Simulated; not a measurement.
**Run report: Co, single-point calculation**

System: Co (2 atoms in the cell).
Method: DFT r2SCAN, scalar-relativistic, plane waves, PAW; levels and slopes on a dense k mesh at the converged density, spin-polarised.

The structure derives from a Materials Project entry. Figures and captions count atoms from 1; the log counts them from 0 in places.

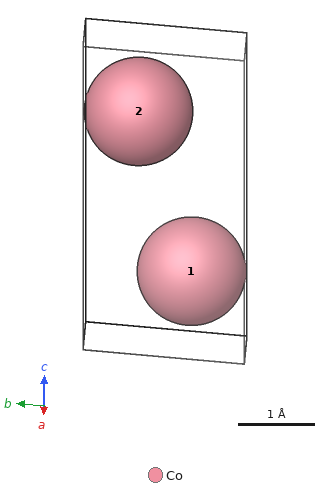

*The structure as given in the input (spheres-only view of the cell of the calculation, seen at an oblique angle; atoms are numbered from 1 in the order of the input).*

Input
```yaml
crystal:
  lattice:
    - [2.48736487, 0.0, 0.0]
    - [-1.24368244, 2.15412117, 0.0]
    - [0.0, 0.0, 4.0632895]
  atoms:
    - { symbol: Co, position: [0.66666667, 0.33333333, 0.259861], spin: 3.0 }
    - { symbol: Co, position: [0.33333333, 0.66666667, 0.740139], spin: 3.0 }
basis:
  ecutwfc: 500
kpoints:
  mp_grid: { grid: [18, 18, 10] }
hamiltonian:
  xc: r2scan
scf:
  occupations: { method: gaussian, width: 0.05 }
output:
  forces: true
  eigenvalues: true
  eigenstates:
    nscf_kmesh: { grid: [24, 24, 14] }
    top_band: c6
    de_dk: true
    localisation: false
  stress: true
  populations: true
checkpoint:
  write: ck
  compress: false
  write_wavefunctions: false
  write_every: 100000
magnetization:
  spin_polarized: true
```

Run on 1 thread of Arm Neoverse V2, 24 GiB of memory available, shared host.

Launch command:
```bash
dft run input.yaml --threads 1 --pin off --max-ram 3072MiB --backend cpu --events-out ev --progress --plain --runs-dir out
```

What the program printed
```
Engine: dft, aarch64-unknown-linux-gnu
Pseudopotentials: kind: paw
Pseudopotential: Co, paw, valence charge 17, recommended cutoff 500 eV (meta_gga), Co.paw
Functional definition: r2SCAN
  parameter k0 = 0.174
  parameter k1 = 0.065
  parameter a1 = 4.9479
  exchange = r2scan_x(k0 = k0, k1 = k1, a1 = a1)
  correlation = r2scan_c
Crystal: 2 atoms, lattice volume = 21.771 Å³
Basis set: ecut = 500 eV, 549 PW (Γ), exchange–correlation on 80×80×120 points (64 copies of the dense FFT grid, shifted against one another)
Bands: 24, of which v1, the nominal top of the filled ones, is band 17 counted from 1 (16 counted from 0)
Symmetry: 12 space group operations
Space group: P-3m1 (ITA 164), of the structure as read, at distance tolerance 2.8e-5 Å
Magnetic group: BNS 164.85 (UNI 1315), of the structure as read, at distance tolerance 2.8e-5 Å
k-points: 330 of 3240
Non-local potential: Co, projectors of the file, l = 0: 3, l = 1: 2, l = 2: 3, l = 3: 1
PAW form: soft (Blöchl's): semilocal exchange-correlation on the pseudo side does not see the compensation charge
PAW frozen core: Co, regenerated for the run's functional (the file was generated under x = pbe(κ = 0.804, μ = 0.2195149727645171), c = pbe(β = 0.06672455060314922))
PAW one-centre angular grid: Co, 590 points (default); XC on 160 Gauss nodes
Initial density: superposition of atomic densities (chi_scale 0.1, normalization cell)
Starting moments: Σ|m| = 6 μB on 2 of 2 sites
Initial wavefunctions: pseudopotential atomic-orbital guess
Functional: x = r2scan, c = r2scan; τ floored in thin density (d = 2e-4 eV/Å³)
SCF iter   1: F=—  HF=-10261.534507 eV  |F-HF|=—  |Δ(HF+E_count)|=         —  Δρ=9.22e-2 (↑9.22e-2 ↓5.35e-2)  dr2=2.19e0  dr2_τ=2.82e-2  dr2_m=3.17e-1  M=4.583 μB ∫|m|=4.890 μB  β_m=1.00  ethr=3.10e-3  ⟨swp⟩=5.6  Hψ=60708  notcnv=0
Mixer restart at iter 1: flushing history
preconditioner: auto → none  [metal: Δε(μ)=0.001 eV  Ē_g=11.703 eV  σ=0.050 eV  W_gap=0.01  n_scr=8 (ndim 8)  ℏωp=33.8 eV  f_vac=0.000  D(μ)=2.53/eV (n_scr^D=34)  sad-step TF]
SCF iter   2: F=—  HF=-10261.398826 eV  |F-HF|=—  |Δ(HF+E_count)|=   1.36e-1  Δρ=2.15e-2 (↑2.15e-2 ↓1.70e-2)  dr2=2.16e-1  dr2_τ=1.73e-2  dr2_m=1.65e-2  M=4.234 μB ∫|m|=4.852 μB  β_m=1.00  ethr=3.10e-3  ⟨swp⟩=2.1  Hψ=26869  notcnv=0  defer=1282  κ⁻¹=1.0e0(r=1)
SCF iter   3: F=—  HF=-10262.297190 eV  |F-HF|=—  |Δ(HF+E_count)|=         —  Δρ=4.16e-2 (↑2.70e-2 ↓4.16e-2)  dr2=2.62e-2  dr2_τ=3.40e-3  dr2_m=2.27e-1  M=3.709 μB ∫|m|=4.447 μB  β_m=1.00  ethr=6.34e-4  ⟨swp⟩=2.2  Hψ=22065  notcnv=0  defer=1296
Mixer restart at iter 3: flushing history
SCF iter   4: F=—  HF=-10262.566844 eV  |F-HF|=—  |Δ(HF+E_count)|=   2.70e-1  Δρ=1.07e-2 (↑3.81e-3 ↓1.07e-2)  dr2=1.36e-2  dr2_τ=7.49e-4  dr2_m=3.33e-3  M=3.688 μB ∫|m|=4.394 μB  β_m=1.00  ethr=7.72e-5  ⟨swp⟩=2.8  Hψ=30790  notcnv=0  defer=1309  κ⁻¹=1.0e0(r=1)
SCF iter   5: F=—  HF=-10262.788773 eV  |F-HF|=—  |Δ(HF+E_count)|=   2.22e-1  Δρ=9.02e-3 (↑2.87e-3 ↓9.02e-3)  dr2=1.16e-2  dr2_τ=2.43e-4  dr2_m=2.47e-3  M=3.657 μB ∫|m|=4.342 μB  β_m=1.00  ethr=4.00e-5  ⟨swp⟩=2.3  Hψ=30245  notcnv=0  defer=1341  κ⁻¹=7.3e-3(r=2)
SCF iter   6: F=—  HF=-10262.933854 eV  |F-HF|=—  |Δ(HF+E_count)|=   1.45e-1  Δρ=6.80e-3 (↑2.46e-3 ↓6.80e-3)  dr2=8.86e-3  dr2_τ=1.25e-4  dr2_m=1.21e-3  M=3.628 μB ∫|m|=4.295 μB  β_m=1.00  ethr=3.41e-5  ⟨swp⟩=2.1  Hψ=29101  notcnv=0  defer=1373  κ⁻¹=9.4e-4(r=3)
SCF iter   7: F=—  HF=-10263.053947 eV  |F-HF|=—  |Δ(HF+E_count)|=   1.20e-1  Δρ=1.38e-3 (↑1.14e-3 ↓1.38e-3)  dr2=4.11e-4  dr2_τ=1.04e-5  dr2_m=2.87e-5  M=3.574 μB ∫|m|=4.208 μB  β_m=1.00  ethr=2.61e-5  ⟨swp⟩=2.1  Hψ=30884  notcnv=0  defer=1387  κ⁻¹=2.2e-4(r=4)
SCF iter   8: F=—  HF=-10263.053659 eV  |F-HF|=—  |Δ(HF+E_count)|=   2.88e-4  Δρ=1.13e-3 (↑6.05e-4 ↓1.13e-3)  dr2=1.47e-4  dr2_τ=2.73e-6  dr2_m=2.13e-5  M=3.577 μB ∫|m|=4.210 μB  β_m=1.00  ethr=1.21e-6  ⟨swp⟩=2.0  Hψ=27741  notcnv=0  defer=1380  κ⁻¹=1.2e-4(r=5)
SCF iter   9: F=—  HF=-10263.055030 eV  |F-HF|=—  |Δ(HF+E_count)|=   1.37e-3  Δρ=6.77e-4 (↑4.69e-4 ↓6.77e-4)  dr2=8.71e-5  dr2_τ=1.00e-6  dr2_m=2.69e-6  M=3.570 μB ∫|m|=4.197 μB  β_m=1.00  ethr=4.33e-7  ⟨swp⟩=2.0  Hψ=28094  notcnv=0  defer=1380  κ⁻¹=4.3e-5(r=6)
SCF iter  10: F=—  HF=-10263.055293 eV  |F-HF|=—  |Δ(HF+E_count)|=   2.62e-4  Δρ=5.52e-4 (↑3.72e-4 ↓5.52e-4)  dr2=3.24e-5  dr2_τ=7.66e-7  dr2_m=1.89e-6  M=3.573 μB ∫|m|=4.200 μB  β_m=1.00  ethr=2.56e-7  ⟨swp⟩=2.4  Hψ=22653  notcnv=0  defer=1380  κ⁻¹=5.7e-6(r=7)
SCF iter  11: F=—  HF=-10263.055618 eV  |F-HF|=—  |Δ(HF+E_count)|=   3.25e-4  Δρ=1.40e-4 (↑1.40e-4 ↓1.35e-4)  dr2=1.45e-6  dr2_τ=9.72e-8  dr2_m=2.02e-6  M=3.573 μB ∫|m|=4.197 μB  β_m=1.00  ethr=9.53e-8  ⟨swp⟩=2.0  Hψ=27134  notcnv=0  defer=1380  κ⁻¹=9.7e-7(r=8)
SCF iter  12: F=—  HF=-10263.055610 eV  |F-HF|=—  |Δ(HF+E_count)|=   7.51e-6  Δρ=1.09e-4 (↑7.63e-5 ↓1.09e-4)  dr2=6.74e-7  dr2_τ=2.59e-8  dr2_m=1.39e-6  M=3.573 μB ∫|m|=4.197 μB  β_m=1.00  ethr=4.26e-9  ⟨swp⟩=2.1  Hψ=26628  notcnv=0  defer=1377  κ⁻¹=1.3e-5(r=8)
SCF iter  13: F=—  HF=-10263.055696 eV  |F-HF|=—  |Δ(HF+E_count)|=   8.60e-5  Δρ=3.77e-5 (↑3.77e-5 ↓2.86e-5)  dr2=5.55e-8  dr2_τ=3.70e-9  dr2_m=1.64e-7  M=3.574 μB ∫|m|=4.199 μB  β_m=1.00  ethr=1.98e-9  ⟨swp⟩=2.5  Hψ=29229  notcnv=0  defer=1377  κ⁻¹=2.9e-6(r=8)
SCF iter  14: F=—  HF=-10263.055708 eV  |F-HF|=—  |Δ(HF+E_count)|=   1.12e-5  Δρ=1.02e-5 (↑1.02e-5 ↓6.83e-6)  dr2=1.32e-8  dr2_τ=8.61e-10  dr2_m=5.76e-9  M=3.575 μB ∫|m|=4.200 μB  β_m=1.00  ethr=1.63e-10  ⟨swp⟩=3.0  Hψ=32204  notcnv=0  defer=1377  κ⁻¹=6.9e-7(r=8)
SCF iter  15: F=—  HF=-10263.055708 eV  |F-HF|=—  |Δ(HF+E_count)|=   1.27e-7  Δρ=4.74e-6 (↑4.25e-6 ↓4.74e-6)  dr2=2.64e-9  dr2_τ=6.11e-10  dr2_m=8.57e-11  M=3.575 μB ∫|m|=4.200 μB  β_m=1.00  ethr=3.87e-11  ⟨swp⟩=2.0  Hψ=27144  notcnv=0  defer=1377  κ⁻¹=2.0e-6(r=8)
SCF iter  16: F=—  HF=-10263.055708 eV  |F-HF|=—  |Δ(HF+E_count)|=   2.60e-8  Δρ=1.46e-6 (↑1.23e-6 ↓1.46e-6)  dr2=5.48e-10  dr2_τ=7.27e-12  dr2_m=1.35e-11  M=3.575 μB ∫|m|=4.200 μB  β_m=1.00  ethr=7.77e-12  ⟨swp⟩=2.1  Hψ=27153  notcnv=0  defer=1377  κ⁻¹=4.0e-7(r=8)
SCF iter  17: F=—  HF=-10263.055708 eV  |F-HF|=—  |Δ(HF+E_count)|=  1.95e-10  Δρ=7.18e-7 (↑5.69e-7 ↓7.18e-7)  dr2=3.98e-11  dr2_τ=2.08e-12  dr2_m=3.17e-11  M=3.575 μB ∫|m|=4.200 μB  β_m=1.00  ethr=1.61e-12  ⟨swp⟩=2.0  Hψ=27109  notcnv=0  defer=1377  κ⁻¹=4.5e-7(r=8)
SCF iter  18: F=—  HF=-10263.055708 eV  |F-HF|=—  |Δ(HF+E_count)|=   1.82e-9  Δρ=4.40e-7 (↑3.21e-7 ↓4.40e-7)  dr2=1.97e-11  dr2_τ=7.56e-13  dr2_m=9.20e-13  M=3.575 μB ∫|m|=4.200 μB  β_m=1.00  ethr=1.00e-12  ⟨swp⟩=2.2  Hψ=25827  notcnv=0  defer=1377  κ⁻¹=2.1e-7(r=8)
SCF iter  19: F=—  HF=-10263.055708 eV  |F-HF|=—  |Δ(HF+E_count)|=  1.40e-10  Δρ=1.83e-7 (↑1.09e-7 ↓1.83e-7)  dr2=5.29e-12  dr2_τ=9.64e-14  dr2_m=4.86e-13  M=3.575 μB ∫|m|=4.200 μB  β_m=1.00  ethr=1.00e-12  ⟨swp⟩=1.1  Hψ=15923  notcnv=0  defer=1377  κ⁻¹=5.1e-7(r=8)
SCF iter  20: F=—  HF=-10263.055708 eV  |F-HF|=—  |Δ(HF+E_count)|=  2.00e-11  Δρ=1.09e-7 (↑8.34e-8 ↓1.09e-7)  dr2=2.89e-12  dr2_τ=3.14e-14  dr2_m=4.42e-14  M=3.575 μB ∫|m|=4.200 μB  β_m=1.00  ethr=1.00e-12  ⟨swp⟩=1.0  Hψ=15840  notcnv=0  defer=1377  κ⁻¹=3.2e-7(r=8)
SCF iter  21: F=—  HF=-10263.055708 eV  |F-HF|=—  |Δ(HF+E_count)|=  1.82e-12  Δρ=3.91e-8 (↑3.36e-8 ↓3.91e-8)  dr2=2.36e-13  dr2_τ=1.06e-14  dr2_m=9.78e-15  M=3.575 μB ∫|m|=4.200 μB  β_m=1.00  ethr=1.00e-12  ⟨swp⟩=1.0  Hψ=15840  notcnv=0  defer=1377  κ⁻¹=7.0e-7(r=8)
SCF iter  22: F=-10263.055708 eV  HF=-10263.055708 eV  |F-HF|=3.64e-12  |Δ(HF+E_count)|=  1.82e-12  Δρ=5.13e-8 (↑2.46e-8 ↓5.13e-8)  dr2=6.38e-13  dr2_τ=4.14e-15  dr2_m=4.12e-14  M=3.575 μB ∫|m|=4.200 μB  ethr=1.00e-12  ⟨swp⟩=7.8  Hψ=70824  notcnv=0
SCF 1 converged in 22 iterations: F = -10263.055708 eV  dr2 = 6.38e-13
  greatest PAW one-centre occupation: 1.004 electrons in one spin orbital (limit 2), on the Co atom at site 1 (counted from 0), in its partial waves of l = 1
```

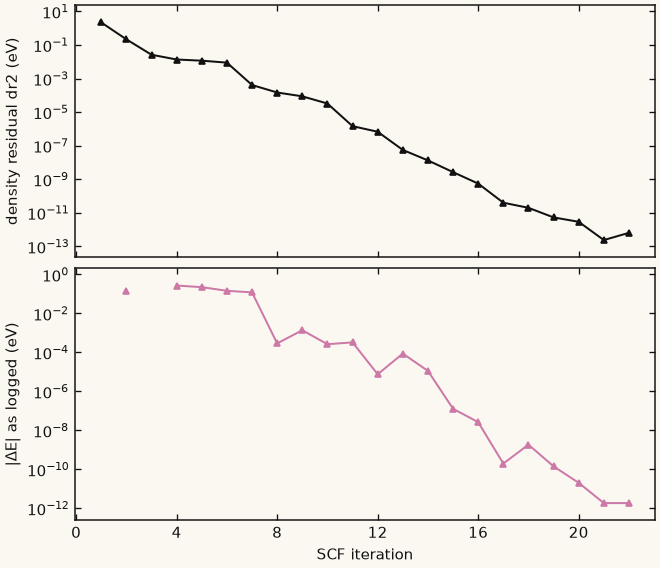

*Convergence of the self-consistent field: density residual dr2 and size of the energy change against the SCF iteration.*

The residual comes down, with one marked jump up, by a factor of about 2.5, at step 22.

```
this state was not tested for a lower state beside it, because the mixer in use, unlike msr1, does not test its closes by its own steps (another_mixer; see scf.mixing.algorithm and scf.lower_state_search)
NSCF: frozen V_eff on 776 k-points
SCF converged after 22 iterations
Magnetization: 3.5750 μB (18.7875 up, 15.2125 down)
Absolute magnetization: 4.2037 μB (∫|ρ↑−ρ↓|, with the PAW one-centre terms)
Spin contamination: 0.1401 ħ² per cell (⟨S²⟩ above its minimum at these occupations)
Per-site moments (μB) at R_I (Å): [(1.930840588781089, 0.9994691680946995), (1.9308405887810882, 0.9994691680946995)]
Free energy (F): -10263.055708 eV
Harris-Foulkes:  -10263.055708 eV  (|F-HF|=3.64e-12)
Internal energy: -10263.054618 eV  (E = F + TS)
E sigma→0 (E₀):  -10263.055163 eV
Entropy (-TS):   -0.001089 eV (-0.545 meV/atom)
Fermi energy:    18.715451 eV
--- Per-component energies (eV) ---
  E_band       = -541.439284
  E_kinetic    = 907.688477
  E_local      = -5690.196176  (includes V_loc(G=0)·N_el)
  E_nonlocal   = 911.956979
  E_hartree    = 2386.739381
  E_xc         = -315.242519
  E_vxc        = -459.821965  (∫ρ·V_xc dr)
  E_paw        = -3047.250070  (= ΣΔE_a)
  E_vpaw       = -1013.973559  (= ΣTr[D̂ρ^β])
  E_aug_tail   = 0.000072  (compensation charges beyond the density's cutoff)
  E_vtau       = 29.428047  (kinetic-family band-sum trace: ∫τ·v_τ [+ j·A + Jᵃ·Aᵃ] dr)
  E_ewald      = -5416.160350
  E_core_change = -0.590412  (= ΣΔE_core)
  E_smearing   = -0.001089  (= −TS)
  E_closure    = -0.000000  (closes the sum)
  Σ components = -10263.055708   (vs F -10263.055708, Δ=0.00e0)
--- Forces (eV/Å), atoms counted from 1 ---
  atom   1  Co    -0.00000000    -0.00000000    -0.17568473
  atom   2  Co     0.00000000     0.00000000     0.17568473
  max |Σ_I F_I| component: 1.16e-17 eV/Å
--- Stress (GPa, compression-positive) ---
       -3.594484       0.000000      -0.000000
        0.000000      -3.594484      -0.000000
       -0.000000      -0.000000      -3.215611
  P = ⅓ Tr σ = -3.4682 GPa (-34.682 kbar)
--- Band table (eV; the first three rows and the last of 660) ---
  k-point 0 ↑: bands = ["-81.7352", "-81.6811", "-43.6866", "-43.3871", "-43.3871", "-43.3655", "-43.3401", "-43.3401", "9.2257", "12.8378", "15.2303", "15.2493", "15.2493", "15.5800", "15.5800", "15.9017", "15.9017", "17.0114", "17.0114", "18.2658", "24.5671", "41.1954", "43.6910", "43.6910"]
  k-point 1 ↑: bands = ["-81.7341", "-81.6823", "-43.6793", "-43.3861", "-43.3861", "-43.3730", "-43.3411", "-43.3411", "9.3283", "12.8263", "15.2053", "15.2219", "15.2219", "15.5564", "15.5564", "15.9593", "15.9593", "17.0071", "17.0071", "17.8102", "25.2155", "41.1608", "43.3700", "43.7835"]
  k-point 2 ↑: bands = ["-81.7307", "-81.6857", "-43.6583", "-43.3945", "-43.3832", "-43.3832", "-43.3440", "-43.3440", "9.6315", "12.7672", "15.1346", "15.1694", "15.1694", "15.4922", "15.4922", "16.1003", "16.1003", "16.8448", "16.9896", "16.9896", "26.7813", "40.7141", "41.7067", "43.6046"]
  k-point 329 ↓: bands = ["-78.5689", "-78.5689", "-40.5663", "-40.5663", "-40.5044", "-40.4681", "-40.3357", "-40.3357", "15.7688", "15.9415", "15.9485", "15.9485", "16.7929", "16.7929", "18.2199", "19.0751", "19.9478", "19.9478", "25.0115", "25.0115", "26.7363", "26.7960", "29.2491", "29.2491"]
--- Löwdin populations: 2 sites ---
  site symbol       q [e]    m [muB]
     0     Co     16.7561     1.8998
     1     Co     16.7561     1.8998
  spilling = 0.014348 (of n_electrons = 34.000000)
--- Fermi surface from the table of eigenstates, both spin states counted (twice the sheets' area in a run without spin) ---
  How far the three rows differ hints at the mesh's error and does not bound it.
  reading                E - E_F (eV)   area (Å⁻²)  resistivity times mean free path along x, y, z (Ω·m²), under one mean free path over the surface
  by tetrahedra                0.0238       34.762  8.0219e-16  8.0219e-16  1.0892e-15
  by the states' slopes        0.0141       35.033  7.8480e-16  7.8480e-16  1.1243e-15
  on every second point        0.0446       33.064  8.1017e-16  8.1017e-16  1.2887e-15
```

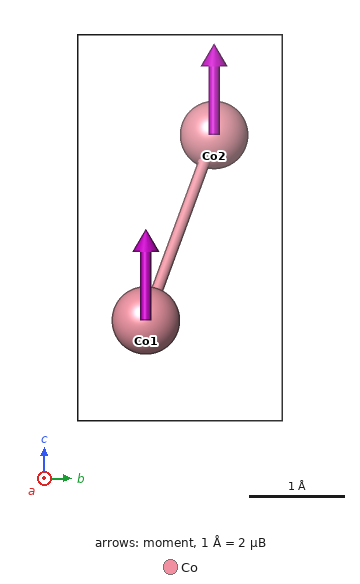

*Magnetic moments of the sites as pink arrows (ball-and-stick view of the cell of the calculation, along the a axis; atoms are numbered from 1 in the order of the input); small moments hardly show. The run is collinear, so the axis drawn is arbitrary.*

Site moments: Co1, Co2 (1.93 μB). They are counted near the atoms and needn't add up to the moment of the cell.

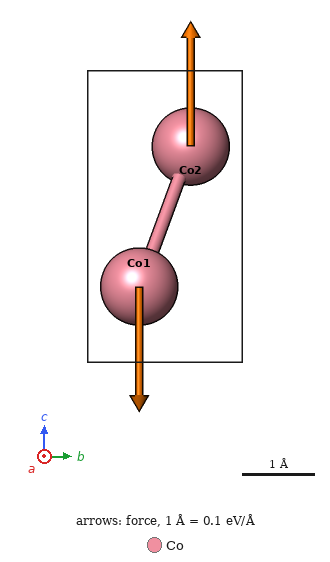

*Forces on the atoms as orange arrows (ball-and-stick view of the cell of the calculation, along the a axis; atoms are numbered from 1 in the order of the input).*

The largest act on Co1, Co2 (0.18 eV/Å). The geometry is not a stationary point of this energy.

Results in brief

| quantity | value |
| --- | --- |
| outcome | converged |
| space group (tolerance 0.01 Å) | P-3m1 (164) |
| electrons treated | 34 |
| free energy | −10263.0557 eV |
| Fermi energy | 18.715 eV |
| net moment of the cell | 3.57 μB |
| integrated absolute moment | 4.20 μB |
| pressure | −3.47 GPa |
| largest force (length of the vector) | 0.176 eV/Å |
| wall time | 1.9 min |
| peak memory | 0.68 GiB |

The electronic state found may not be the lowest one. Warnings of the run: the state was not tested for a lower one.
